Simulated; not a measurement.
# Density of states of TiS₂

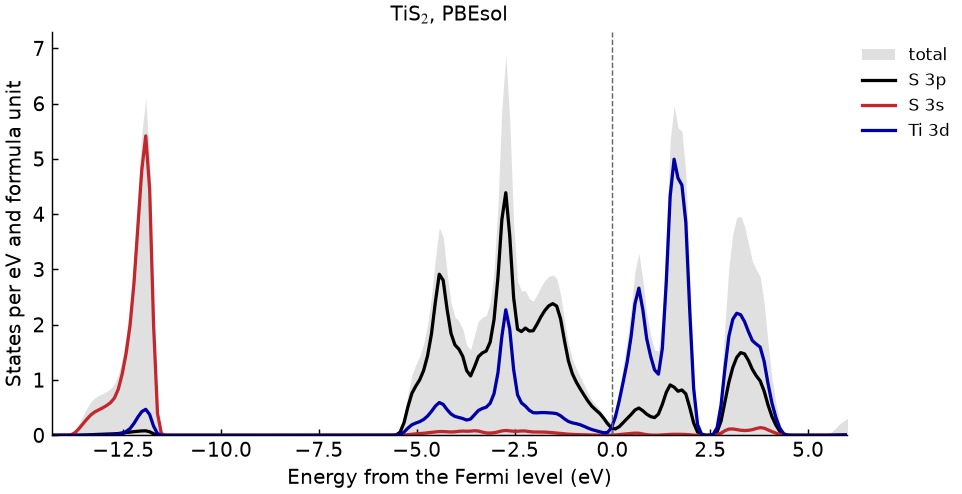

TiS₂ in the trigonal space group P3̄m1, with a = 3.412 Å and c = 5.695 Å. Computed with PBEsol (a plane-wave cutoff of 420 eV and 12 × 12 × 6 k-points); the density of states was taken on 12 × 12 × 8 k-points. The curves are smoothed (Gaussian, σ = 0.1 eV). Zero is the Fermi level.

At the Fermi level the density of states is 0.33 states per eV and formula unit, a mix of Ti 3d (52 %) and S 3p (44 %). That is read off the smoothed curve; the run's unsmoothed value, 0.21, hangs more on the mesh. The Fermi level lies at a dip of the curve, which within 1.5 eV rises to 2.8 below and 5.3 above. The highest peak of filled states in the plot, at about −2.7 eV, is mainly S 3p (66 %) with Ti 3d (30 %). From the Fermi level filled states run without a break down to −5.3 eV; the lowest 1 eV of this range is mainly S 3p (74 %) with Ti 3d (17 %).

Counted by oxidation states this would be a semiconductor: PBEsol makes gaps too small and may have closed this one.

Run time: 5 s on 4 threads of Intel Xeon Platinum 8375C at 2.90GHz (Ice Lake), shared host (SCF, fields at the nuclei and DOS, PBEsol, TiS2, 3 atoms, k-mesh 12×12×6, cutoff 420 eV, dense mesh 12×12×8).
